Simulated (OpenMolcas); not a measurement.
## Multiconfigurational calculation, with input and output: V³⁺

System: V³⁺, among 5 point charges of −1.5 e at 1.79 Å, square pyramid (C4v), axial distortion 1.05, whose field is part of the energies.
Method: state-averaged CASSCF, active space 2 electrons in the shell 3d, basis ANO-RCC-VDZP, DKH2 scalar Hamiltonian, spin-orbit coupling by RASSI with atomic mean-field integrals (OpenMolcas).

**Input**
```
&GATEWAY
Coord
1

V 0.0 0.0 0.0
Basis=ANO-RCC-VDZP
Group=NoSym
NoMove
AngMom=0.0 0.0 0.0
AMFI
XField
5 Angstrom 0
1.790000 0.000000 0.000000 -1.500000
0.000000 1.790000 0.000000 -1.500000
-1.790000 0.000000 0.000000 -1.500000
0.000000 -1.790000 0.000000 -1.500000
0.000000 0.000000 1.879500 -1.500000
&SEWARD
&RASSCF
FileOrb=start.orb
Symmetry=1
Spin=3
nActEl=2 0 0
Inactive=9
Ras2=5
CIRoot=10 10 1
SDav=10
CIMx=300
Iter=120 100
PrWF=0.3
OrbListing=Nothing
MaxOrb=0
>>> COPY $Project.JobIph JOB001
&RASSCF
FileOrb=start.orb
Symmetry=1
Spin=1
nActEl=2 0 0
Inactive=9
Ras2=5
CIRoot=15 15 1
SDav=15
CIMx=300
Iter=120 100
PrWF=0.3
OrbListing=Nothing
MaxOrb=0
>>> COPY $Project.JobIph JOB002
&RASSI
NrOfJobIphs=2 10 15
1 2 3 4 5 6 7 8 9 10
1 2 3 4 5 6 7 8 9 10 11 12 13 14 15
IphNames
JOB001
JOB002
EJob
SpinOrbit
DIPRint=1.0
SOCoupling=1000.0
Subsets=2
Property=9
'ANGMOM' 1 'ANGMOM' 2 'ANGMOM' 3 'MLTPL  1' 1 'MLTPL  1' 2 'MLTPL  1' 3
'AMFI' 1 'AMFI' 2 'AMFI' 3
SOProperty=3
'ANGMOM' 1 'ANGMOM' 2 'ANGMOM' 3
```

The file start.orb holds starting orbitals from an earlier step. A driver script formed the levels outside the program, from RASSI's spin-orbit matrix and the active-space energies, averaged over the components of each term or state.

Hardware: 1 thread of Intel Xeon (Sapphire Rapids), 192 GiB of memory available, shared host.

Launched with:
```bash
OMP_NUM_THREADS=1 MOLCAS_MEM=1689 MOLCAS_PROJECT=a pymolcas a.inp > a.log  # once for each step of the input, in one work folder
```

**The program's output (extracts)**
```
--- SEWARD ---
Basis set label: V.ANO-RCC...5S4P2D1F.

      Electronic valence basis set:
      ------------------
      Associated Effective Charge  23.000000 au
      Associated Actual Charge     23.000000 au
      Nuclear Model: Point charge

      Shell  nPrim  nBasis  Cartesian Spherical Contaminant
         s      21       5        X
         p      15       4        X
         d      10       2                 X
         f       6       1                 X
                  Relativistic Douglas-Kroll-Hess integrals:
                    - DKH order of Hamiltonian: 2
                    - DKH order of Properties : 0
                  Atomic mean-field integrals
--- RASSCF ---
Wave function specifications:
      -----------------------------

      Number of closed shell electrons          18
      Number of electrons in active shells       2
      Max number of holes in RAS1 space          0
      Max nr of electrons in RAS3 space          0
      Number of inactive orbitals                9
      Number of active orbitals                  5
      Number of secondary orbitals              20
      Spin quantum number                      1.0
      State symmetry                             1
Orbital specifications:
      -----------------------

      Symmetry species                           1
                                                 a
      Frozen orbitals                            0
      Inactive orbitals                          9
      Active orbitals                            5
      RAS1 orbitals                              0
      RAS2 orbitals                              5
      RAS3 orbitals                              0
      Secondary orbitals                        20
      Deleted orbitals                           0
      Number of basis functions                 34
      Number of CSFs                            10
      Number of root(s) required                10
      Iter CI   SX   CI       RASSCF       Energy    max ROT     max BLB   max BLB  Level Ln srch  Step   QN
          iter iter root      energy       change     param      element    value   shift minimum  type update
 Nr of preliminary CI iterations:   1
        1   1    9    0  -952.79386929    0.00E+00   2.02E-01*   8  21 1 -3.41E-01*  0.59   0.00    SX    NO
        2   1    9    0  -952.95826947   -1.64E-01*  5.40E-02    9  22 1  6.71E-02*  0.72   0.00    SX    NO
        3   1    8    0  -952.96629952   -8.03E-03*  3.22E-02    9  22 1  2.02E-02*  0.72   0.00    SX    NO
        4   1    8    0  -952.96788898   -1.59E-03*  2.06E-02    9  22 1  6.17E-03*  0.72   0.00    SX    NO
        5   1    7    0  -952.96836017   -4.71E-04*  2.83E-02   12  19 1  3.55E-03*  0.72   2.50    LS   YES
        6   1    7    0  -952.96863536   -2.75E-04*  1.16E-02    9  22 1 -5.54E-03*  0.72   1.14    QN   YES
        7   1    7    0  -952.96871846   -8.31E-05*  1.34E-02    9  22 1 -3.43E-03*  0.72   2.21    LS   YES
        8   1    7    0  -952.96875394   -3.55E-05*  2.71E-03    9  22 1 -1.04E-03*  0.72   1.04    QN   YES
        9   1    7    0  -952.96876127   -7.33E-06*  2.02E-03    9  19 1  3.44E-04*  0.72   1.26    QN   YES
       10   1    6    0  -952.96876226   -9.83E-07*  1.59E-03   12  16 1 -1.34E-04*  0.72   1.46    QN   YES
       11   1    6    0  -952.96876256   -3.06E-07*  5.89E-04    9  19 1 -7.92E-05   0.72   1.33    QN   YES
       12   1    5    0  -952.96876261   -5.21E-08*  8.65E-05    9  19 1 -4.99E-05   0.72   1.23    QN   YES
       13   1    4    0  -952.96876262   -5.02E-09   1.17E-05    9  19 1 -1.22E-05   0.72   1.18    QN   YES
      Convergence after 13 iterations
       14   1    4    0  -952.96876262   -3.12E-10   1.17E-05    9  12 1  2.07E-06   0.72   1.18    QN   YES
      Natural orbitals and occupation numbers for root  1
      sym 1:   0.045972   0.954028  -0.000000   0.954028   0.045972
      Natural orbitals and occupation numbers for root  2
      sym 1:   0.903109   0.096891  -0.000000   0.903109   0.096891
      Natural orbitals and occupation numbers for root  3
      sym 1:   0.096891   0.903109   0.903109   0.096891   0.000000
::    RASSCF root number  1 Total energy:   -953.01390051
::    RASSCF root number  2 Total energy:   -953.00774801
::    RASSCF root number  3 Total energy:   -953.00774801
::    RASSCF root number  4 Total energy:   -952.99818898
::    RASSCF root number  5 Total energy:   -952.98180615
::    RASSCF root number  6 Total energy:   -952.98180615
::    RASSCF root number  7 Total energy:   -952.96939454
::    RASSCF root number  8 Total energy:   -952.92692383
::    RASSCF root number  9 Total energy:   -952.92692383
::    RASSCF root number 10 Total energy:   -952.87318618
--- RASSCF ---
Wave function specifications:
      -----------------------------

      Number of closed shell electrons          18
      Number of electrons in active shells       2
      Max number of holes in RAS1 space          0
      Max nr of electrons in RAS3 space          0
      Number of inactive orbitals                9
      Number of active orbitals                  5
      Number of secondary orbitals              20
      Spin quantum number                      0.0
      State symmetry                             1
Orbital specifications:
      -----------------------

      Symmetry species                           1
                                                 a
      Frozen orbitals                            0
      Inactive orbitals                          9
      Active orbitals                            5
      RAS1 orbitals                              0
      RAS2 orbitals                              5
      RAS3 orbitals                              0
      Secondary orbitals                        20
      Deleted orbitals                           0
      Number of basis functions                 34
      Number of CSFs                            15
      Number of root(s) required                15
      Iter CI   SX   CI       RASSCF       Energy    max ROT     max BLB   max BLB  Level Ln srch  Step   QN
          iter iter root      energy       change     param      element    value   shift minimum  type update
 Nr of preliminary CI iterations:   1
        1   1    9    0  -952.89895445    0.00E+00  -1.32E-02   10  23 1 -6.98E-03*  0.70   0.00    SX    NO
        2   1    8    0  -952.89967976   -7.25E-04* -5.45E-03    7  22 1 -6.87E-03*  0.69   0.00    SX    NO
        3   1    8    0  -952.89982030   -1.41E-04* -4.16E-03    7  22 1 -3.09E-03*  0.69   0.00    SX    NO
        4   1    8    0  -952.89986588   -4.56E-05*  3.12E-03    7  22 1 -1.58E-03*  0.69   0.00    SX    NO
        5   1    7    0  -952.89988544   -1.96E-05*  4.58E-03    7  22 1 -8.72E-04*  0.69   2.50    LS   YES
        6   1    7    0  -952.89990110   -1.57E-05*  2.27E-03   12  15 1 -1.99E-04*  0.69   1.50    LS   YES
        7   1    7    0  -952.89990307   -1.97E-06*  1.30E-03    7  22 1  6.43E-04*  0.68   1.01    QN   YES
        8   1    7    0  -952.89990558   -2.51E-06*  1.50E-03    7  22 1  3.49E-04*  0.68   2.16    LS   YES
        9   1    6    0  -952.89990660   -1.02E-06*  2.85E-04   12  16 1 -5.18E-05   0.68   1.01    QN   YES
       10   1    6    0  -952.89990669   -9.44E-08*  3.97E-04   12  16 1 -3.39E-05   0.68   2.39    LS   YES
       11   1    5    0  -952.89990674   -4.84E-08*  9.93E-05    7  22 1 -7.41E-05   0.68   1.00    QN   YES
       12   1    5    0  -952.89990675   -9.11E-09   5.01E-05    7  19 1  1.63E-05   0.68   1.39    QN   YES
      Convergence after 12 iterations
       13   1    5    0  -952.89990675   -1.78E-09   5.01E-05    7  22 1  8.25E-06   0.68   1.39    QN   YES
      Natural orbitals and occupation numbers for root  1
      sym 1:   0.309710   0.690290   0.309710   0.690290   0.000000
      Natural orbitals and occupation numbers for root  2
      sym 1:   0.000000   0.905501   0.094499   0.905501   0.094499
      Natural orbitals and occupation numbers for root  3
      sym 1:   0.101403   0.898597   0.898597   0.101403   0.000000
::    RASSCF root number  1 Total energy:   -952.95410088
::    RASSCF root number  2 Total energy:   -952.94874035
::    RASSCF root number  3 Total energy:   -952.94634973
::    RASSCF root number  4 Total energy:   -952.94634973
::    RASSCF root number  5 Total energy:   -952.93927829
::    RASSCF root number  6 Total energy:   -952.92163694
::    RASSCF root number  7 Total energy:   -952.92060178
::    RASSCF root number  8 Total energy:   -952.91873421
::    RASSCF root number  9 Total energy:   -952.91873421
::    RASSCF root number 10 Total energy:   -952.89559097
::    RASSCF root number 11 Total energy:   -952.87898402
::    RASSCF root number 12 Total energy:   -952.87898402
::    RASSCF root number 13 Total energy:   -952.84635158
::    RASSCF root number 14 Total energy:   -952.84264330
::    RASSCF root number 15 Total energy:   -952.74152121
--- RASSI ---
SPIN-FREE ENERGIES:
  (Shifted by EMIN (a.u.) =       -953.0139005063)

 SF State       Relative EMIN(au)   Rel lowest level(eV)    D:o, cm**(-1)      L_eff

     1             0.0000000000        0.0000000000              0.0000         2.8
     2             0.0061524948        0.1674179117           1350.3165         2.8
     3             0.0061524948        0.1674179117           1350.3165         2.8
     4             0.0157115286        0.4275324734           3448.2819         2.9
     5             0.0320943520        0.8733318083           7043.8961         2.8
     6             0.0320943520        0.8733318083           7043.8961         2.8
     7             0.0445059713        1.2110691762           9767.9317         2.9
    11             0.0597996257        1.6272307125          13124.5008         2.1
    12             0.0651601557        1.7730981657          14301.0012         2.6
    13             0.0675507728        1.8381501709          14825.6810         3.0
    14             0.0675507728        1.8381501709          14825.6810         3.0
    15             0.0746222205        2.0305740650          16377.6843         3.0
     8             0.0869766799        2.3667560313          19089.1748         1.4
     9             0.0869766799        2.3667560313          19089.1748         1.4
    16             0.0922635616        2.5106194099          20249.5112         3.0
    17             0.0932987243        2.5387876223          20476.7031         3.8
    18             0.0951662989        2.5896069180          20886.5884         3.3
    19             0.0951662996        2.5896069359          20886.5885         3.3
    20             0.1183095331        3.2193664026          25965.9412         3.4
    21             0.1349164848        3.6712645796          29610.7458         3.7
    22             0.1349164857        3.6712646027          29610.7460         3.7
    10             0.1407143243        3.8290318278          30883.2244         1.2
    23             0.1675489304        4.5592386598          36772.7397         3.7
    24             0.1712572014        4.6601458559          37586.6112         4.0
    25             0.2723792950        7.4118182017          59780.3454         1.1
     Dipole printing threshold changed to   1.00000000E+00

++ Dipole transition strengths (spin-free states):
   -----------------------------------------------
     for osc. strength at least  1.00000000E+00

  ( Max oscillator strength is only    9.2369956799632537E-004 )
--
Eigenvalues of complex Hamiltonian:
   -----------------------------------
  (Shifted by EMIN (a.u.) =       -953.0139005063)

 SO State       Relative EMIN(au)   Rel lowest level(eV)    D:o, cm**(-1)     J-value

     1            -0.0003831793        0.0000000000              0.0000         2.7
     2            -0.0001932364        0.0051686093             41.6876         2.8
     3            -0.0001932364        0.0051686093             41.6876         2.8
     4             0.0058386332        0.1693041426           1365.5300         2.7
     5             0.0061778972        0.1785359872           1439.9898         3.2
     6             0.0062338185        0.1800576823           1452.2631         3.0
     7             0.0062338185        0.1800576823           1452.2631         3.0
     8             0.0062533913        0.1805902855           1456.5589         2.5
     9             0.0064221199        0.1851816266           1493.5905         2.7
    10             0.0157370227        0.4386530444           3537.9754         2.6
    11             0.0157370227        0.4386530444           3537.9754         2.6
    12             0.0158477554        0.4416662347           3562.2784         2.8
    13             0.0307443105        0.8470221477           6831.6943         1.4
    14             0.0309229832        0.8518840810           6870.9085         1.6
    15             0.0320598395        0.8828195151           7120.4196         1.7
    16             0.0320598395        0.8828195151           7120.4196         1.7
    17             0.0332812419        0.9160555672           7388.4864         1.5
    18             0.0332839722        0.9161298628           7389.0857         1.5
    19             0.0445634218        1.2230593234           9864.6387         2.7
    20             0.0445640029        1.2230751347           9864.7662         2.5
    21             0.0445640029        1.2230751347           9864.7662         2.5
    22             0.0598919151        1.6401688744          13228.8541         1.2
    23             0.0651387614        1.7829428368          14380.4038         1.9
    24             0.0675616167        1.8488720879          14912.1591         2.8
    25             0.0675616167        1.8488720879          14912.1591         2.8
    26             0.0746360817        2.0413780888          16464.8247         3.0
    27             0.0864704048        2.3634064232          19062.1583         1.4
    28             0.0865801420        2.3663925244          19086.2429         1.3
    29             0.0868837126        2.3746531012          19152.8689         1.6
    30             0.0868837126        2.3746531015          19152.8689         1.6
    31             0.0873641944        2.3877276790          19258.3225         1.4
    32             0.0874121196        2.3890317891          19268.8409         1.3
    33             0.0923591673        2.5236478160          20354.5923         2.9
    34             0.0933558643        2.5507693216          20573.3420         3.3
    35             0.0952811639        2.6031593927          20995.8965         2.9
    36             0.0952811645        2.6031594103          20995.8966         2.9
    37             0.1183437112        3.2307232763          26057.5405         2.9
    38             0.1349118752        3.6815659850          29693.8322         2.7
    39             0.1349118760        3.6815660080          29693.8324         2.7
    40             0.1407213269        3.8396492206          30968.8595         1.7
    41             0.1407490921        3.8404047492          30974.9532         1.5
Weights of the five most important spin-orbit-free states for each spin-orbit state.

 SO State  Total energy (au)           Spin-free states, spin, and weights
 -------------------------------------------------------------------------------------------------------
    1        -0.000383       1 1.0  0.9440    3 1.0  0.0278    2 1.0  0.0278   16 0.0  0.0001    6 1.0  0.0001
    2        -0.000193       1 1.0  0.9722    2 1.0  0.0268    3 1.0  0.0006   13 0.0  0.0001    4 1.0  0.0001
    3        -0.000193       1 1.0  0.9722    3 1.0  0.0268    2 1.0  0.0006   14 0.0  0.0001    4 1.0  0.0001
    4         0.005839       2 1.0  0.4998    3 1.0  0.4998    6 1.0  0.0002    5 1.0  0.0002   24 0.0  0.0000
    5         0.006178       3 1.0  0.4718    2 1.0  0.4718    1 1.0  0.0557   15 0.0  0.0003    5 1.0  0.0001
    6         0.006234       3 1.0  0.9639    1 1.0  0.0275    4 1.0  0.0083    7 1.0  0.0002   18 0.0  0.0001
    7         0.006234       2 1.0  0.9639    1 1.0  0.0275    4 1.0  0.0083    7 1.0  0.0002   19 0.0  0.0001
    8         0.006253       2 1.0  0.4910    3 1.0  0.4910    4 1.0  0.0168   12 0.0  0.0004    6 1.0  0.0003
    9         0.006422       3 1.0  0.4995    2 1.0  0.4995    7 1.0  0.0003    5 1.0  0.0002    6 1.0  0.0002
   10         0.015737       4 1.0  0.9898    3 1.0  0.0042    2 1.0  0.0042    7 1.0  0.0011    6 1.0  0.0002
   11         0.015737       4 1.0  0.9898    2 1.0  0.0042    3 1.0  0.0042    7 1.0  0.0011    5 1.0  0.0002
   12         0.015848       4 1.0  0.9821    3 1.0  0.0085    2 1.0  0.0085    5 1.0  0.0004    6 1.0  0.0004
```

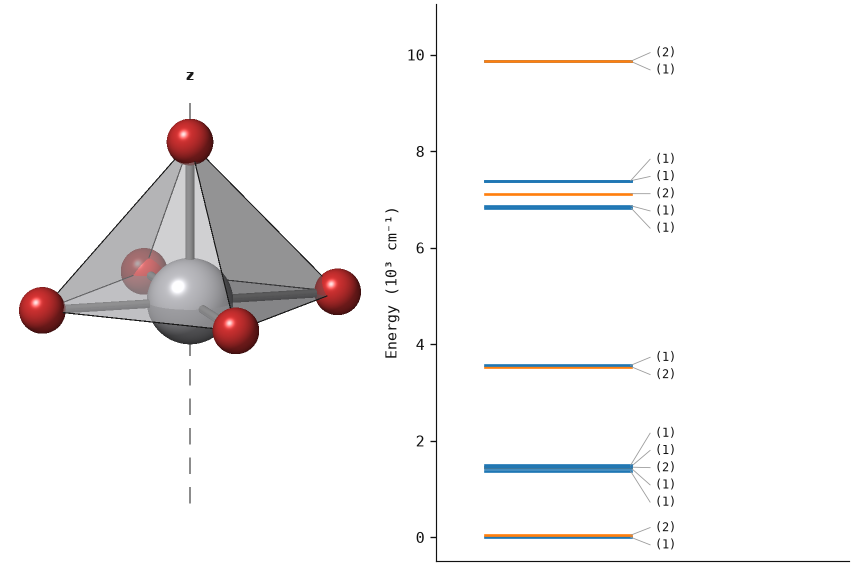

V³⁺ (3d²) among 5 point charges of −1.5 e at 1.79 Å, arranged as: square pyramid (C4v), axial distortion 1.05, with its levels. Labels give the representation in O, Td, D4 or D3 as the site allows (double group for half-integer spin) where it could be assigned and, in brackets, the degeneracy; spin-free states, where drawn, share the zero of the spin-orbit levels. The ground level is non-degenerate, 100 % from states of spin multiplicity 3. The next level lies at 42 cm⁻¹.

**Results in brief**

| quantity | value |
| --- | --- |
| outcome | converged |
| energy of the lowest spin-free term | −953.01390 hartree |
| energy of the lowest spin-orbit level | −953.01428 hartree |
| largest spread among components of a term | 0.0 cm⁻¹ |
| wall time | 8.7 s |

**Notes**

Without dynamic correlation the splittings between terms come out too large, often by 20 to 50 %. Caveats: point charges lack covalency, field too small at true ligand charges.
